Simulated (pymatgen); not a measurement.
# Site occupancy in a powder pattern: N for P in Mn₆Ni₁₆P₇

Mn₆Ni₁₆P₇, cubic, space group Fm3̄m (No. 225), with a = 11.031 Å. Kinematic patterns for neutrons of 2.0775 Å, with 40 % of the P atoms replaced at random by N. Each pattern is scaled to its strongest line.

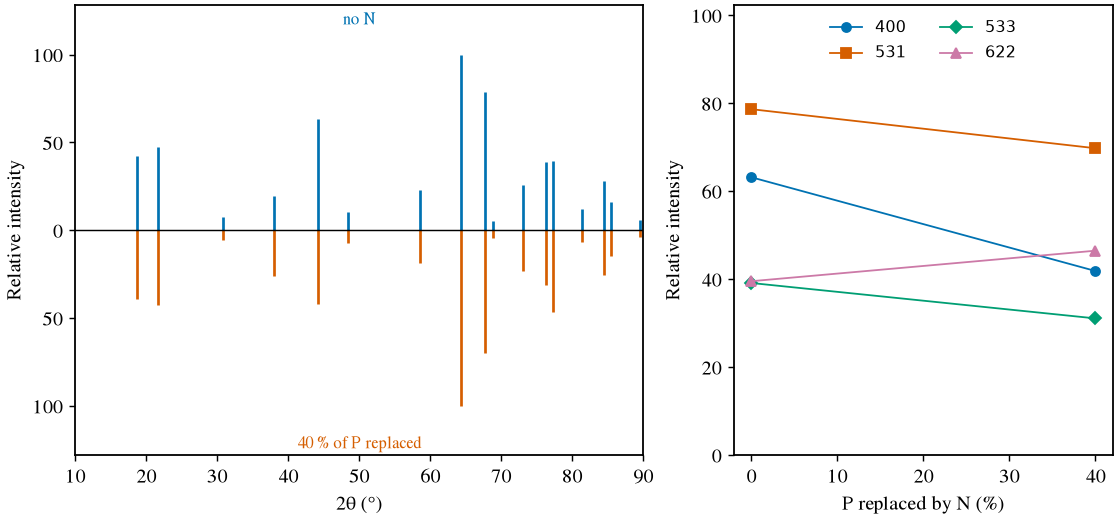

(400) at 44.26° changes most, from 63 % of the strongest line to 42 %. For neutrons P has a scattering length of 5.1 fm and N one of 9.4 fm, so the site's average goes to 6.8 fm. The cell was kept fixed, so the lines stay where they are; in a real solid solution the lattice constants would change too and shift them.

Values given without a source come from calculations.

What the underlying runs cost (pymatgen, neutron powder pattern, Mn6Ni16P7): 2 runs, 1.6 s each, on 1 thread of Arm Neoverse V2, shared host.
